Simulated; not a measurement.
# Atomic motion in the optical modes of LiAl₃

LiAl₃ (space group Pm3̄m, No. 221), with a = 4.000 Å. The arrows show how the atoms move in one of the vibrations at the zone centre; half a period later all arrows turn round. Modes computed with PBEsol by linear response, at the computed lattice constants.

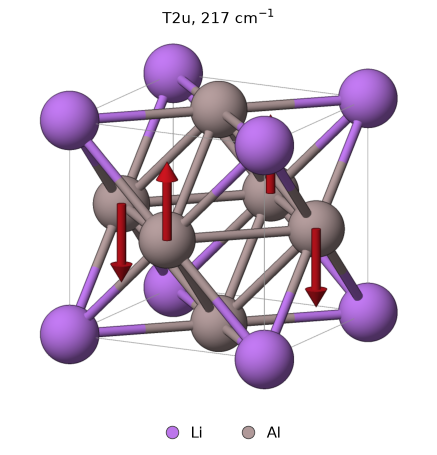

The T2u mode at 217 cm⁻¹ is threefold, so the motion can also point elsewhere; in it the Li atom stays at rest and the Al atoms move.

Whether LiAl₃ takes this structure at room conditions isn't tested here.

The run (DFPT phonons, PBEsol, LiAl3, 4 atoms, k-mesh 12×12×12, cutoff 420 eV) took 19 s on 4 threads of Arm Neoverse V1, shared host.
